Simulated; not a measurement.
# Where the states of MgCl₂ monolayer lie

MgCl₂ monolayer; a = 6.059 Å and b = 3.455 Å in the plane. Computed with LDA (a plane-wave cutoff of 420 eV and 4 × 8 × 1 k-points). The curves are smoothed (Gaussian, σ = 0.3 eV). Zero is the top of the valence band. Much of the empty weight without a curve is what the projection leaves unassigned; the run counts them as Mg 3p, though other empty shells have a part in them.

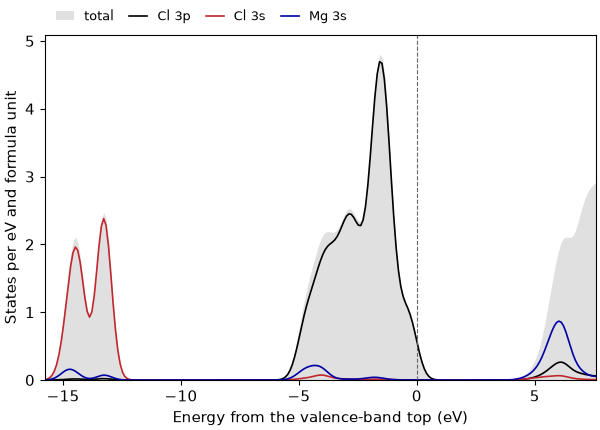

## Read from the plot

1. Which shell gives the states between −15.2 and −13.0 eV, and how many electrons per formula unit do they hold?
2. Which shell makes up most of the top of the valence band?
3. Where in the plot is the highest peak of filled states, and what makes it?

## Answers

1. Nearly all Cl 3s (94 %); 4 electrons.
2. Cl 3p alone, counted over the uppermost 1 eV.
3. Near −1.6 eV; nearly all Cl 3p (98 %).

LDA as a rule gives too small a gap.

Run time: 7.7 s on 4 threads of Intel Xeon 6975P-C (Granite Rapids), shared host (SCF, states at listed k-points, fields at the nuclei and DOS, LDA, MgCl2, 6 atoms, k-mesh 4×8×1, cutoff 420 eV).
